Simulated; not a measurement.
# Zone-centre vibrations of NaCl

NaCl, cubic, space group Fm3̄m (No. 225); a = 5.604 Å. The modes were computed with PBEsol by linear response (a plane-wave cutoff of 1197 eV and 6 × 6 × 6 k-points), at the computed lattice constants. Each line is drawn with a width of 10 cm⁻¹, chosen for the plot; the lines are those of transverse modes, and the longitudinal ones of polar modes lie higher.

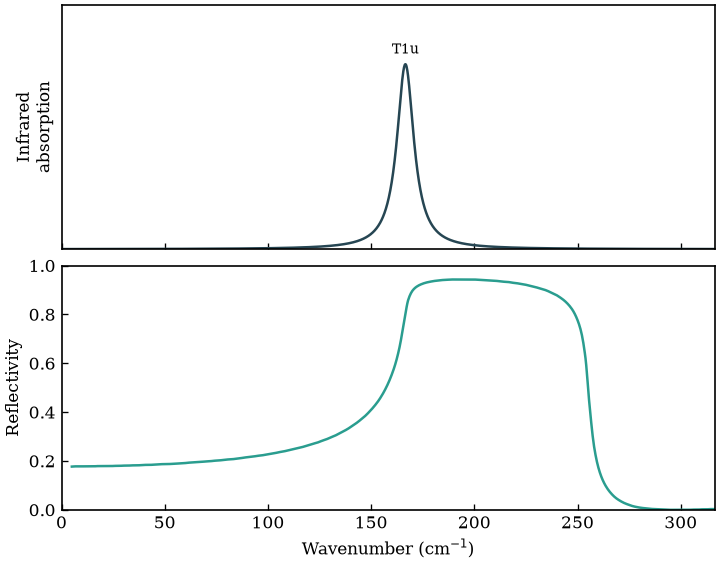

With two atoms in the primitive cell there are 3 optical modes. The two transverse ones lie at 166.6 cm⁻¹; the longitudinal one is lifted by its electric field. The vibrations raise the dielectric constant from 2.57 (electrons alone) to 6.03. By the Lyddane–Sachs–Teller relation the longitudinal partner of the single infrared mode then lies at 255 cm⁻¹. More than 80 % of the light is reflected from about 165 to 250 cm⁻¹: the reststrahlen band. The reflectivity treats each mode as an oscillator whose damping is assumed to be 2 % of its frequency.

Run time: 14 s on 4 threads of Arm Neoverse V1, shared host (DFPT phonons, PBEsol, NaCl, 2 atoms, k-mesh 6×6×6, cutoff 1197.3 eV).
